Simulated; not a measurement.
Atomic calculation, with input and output: Rb⁴⁺

The rubidium ion Rb⁴⁺ in the configuration [Ar] 3d10 4s2 4p3 (open shells shared over both j by 2j + 1). Computed at this level: Dirac Kohn-Sham, PBE, spin-unpolarised, spherical densities, point nucleus (the in-house radial solver).

**Input**
```
Z 37
configuration [Ar] 3d10 4s2 4p3
relativity Dirac
functional pbe,pbe
spin unpolarised
j_filling average
nucleus point
c 137.035999084
```

Energies in input and log are in hartree, lengths in bohr.

**Log**
```
1s1/2   1   2.0000        -554.25660787
2s1/2   1   2.0000         -75.71645683
2p1/2   1   2.0000         -68.85857373
2p3/2   1   4.0000         -66.62406139
3s1/2   1   2.0000         -12.87213987
3p1/2   1   2.0000         -10.41360310
3p3/2   1   4.0000         -10.07712207
3d3/2   1   4.0000          -5.77484806
3d5/2   1   6.0000          -5.71748762
4s1/2   1   2.0000          -2.88410234
4p1/2   1   1.0000          -2.25361027
4p3/2   1   2.0000          -2.21025433
Etot -2976.839677804051
Ekin 3061.86344126108
Encl -7125.396012799136
Eh 1185.9146175676126
Exc -99.22172383360751
err 6.022902391539465e-10
it 14
```

**Orbitals**

```csv
orbital,occupation,energy (eV),⟨r⟩ (bohr),outer maximum (bohr)
1s,2,−15082.1,0.04029,0.0263
2s,2,−2060.3,0.1775,0.150
2p1/2,2,−1873.7,0.1522,0.117
2p3/2,4,−1812.9,0.1563,0.121
3s,2,−350.269,0.5099,0.451
3p1/2,2,−283.369,0.5108,0.440
3p3/2,4,−274.212,0.5212,0.449
3d3/2,4,−157.142,0.5204,0.391
3d5/2,6,−155.581,0.5241,0.394
4s,2,−78.480,1.361,1.22
4p1/2,1,−61.324,1.501,1.33
4p3/2,2,−60.144,1.525,1.35
```

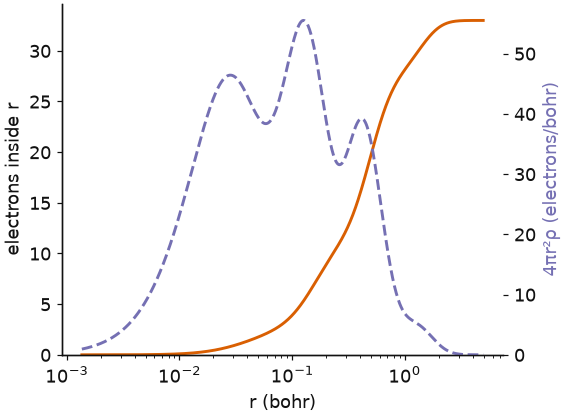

*The number of electrons inside radius r (solid) and the radial density 4πr²ρ (dashed).*

The count levels off at 33 electrons. Half of them lie within 0.416 bohr, 90 % within 1.26 bohr and 99 % within 2.29 bohr. The radial density has minima at 0.0585 and 0.263 bohr, where the count stands at 2.1 and 11.0; these part the shells that the density resolves.

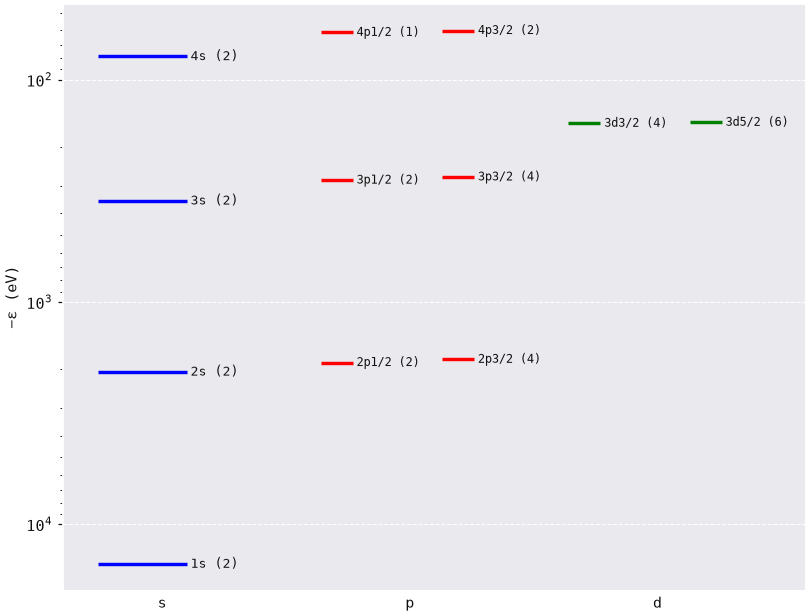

*All occupied levels, on a logarithmic scale of binding energy, are drawn by angular momentum (occupations in brackets, the lower j at the left of each column).*

The highest occupied level is 4p3/2 at −60.1 eV. The highest 5 occupied levels, from the top down, are 4p3/2 (−60.1 eV), 4p1/2 (−61.3 eV), 4s (−78.5 eV), 3d5/2 (−155.6 eV), 3d3/2 (−157.1 eV). Spin-orbit splittings: 4p 1.18 eV, 3d 1.56 eV, 3p 9.16 eV, 2p 60.8 eV.

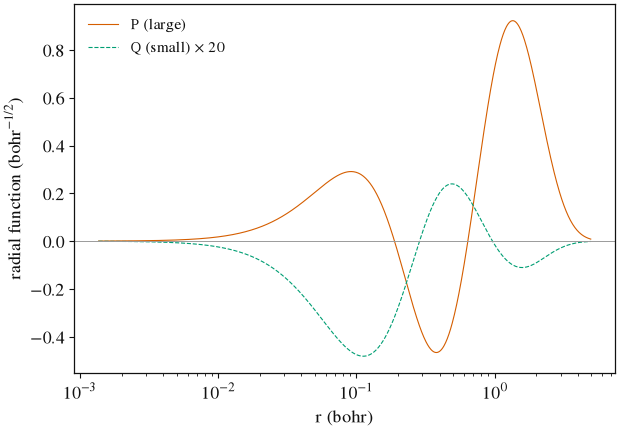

*The large and small radial components of one occupied spinor.*

It is 4p3/2. The spinor has κ = −2: the large component has l = 1 and 2 radial nodes (r = 0.189 and 0.640 bohr), the small one has l = 2. The small component carries 0.015 % of the norm; ⟨r⟩ = 1.52 bohr and the eigenvalue is −60.1 eV. The nodes of P give n − l − 1 and its extent picks the shell; Q has as many nodes as P for κ < 0 and one more for κ > 0.

**Key numbers**

```tsv
quantity	value
outcome	converged
total energy	−2976.8397 hartree
kinetic energy	3061.8634 hartree
electron–nucleus energy	−7125.3960 hartree
Hartree energy	1185.9146 hartree
exchange–correlation energy	−99.221724 hartree
radius at density 0.001 e/bohr³	3.04 bohr
SCF iterations	14
hardware	1 CPU thread, shared host
```

Time and hardware: the run behind this took 0.13 s of wall time on one thread (processor not recorded).
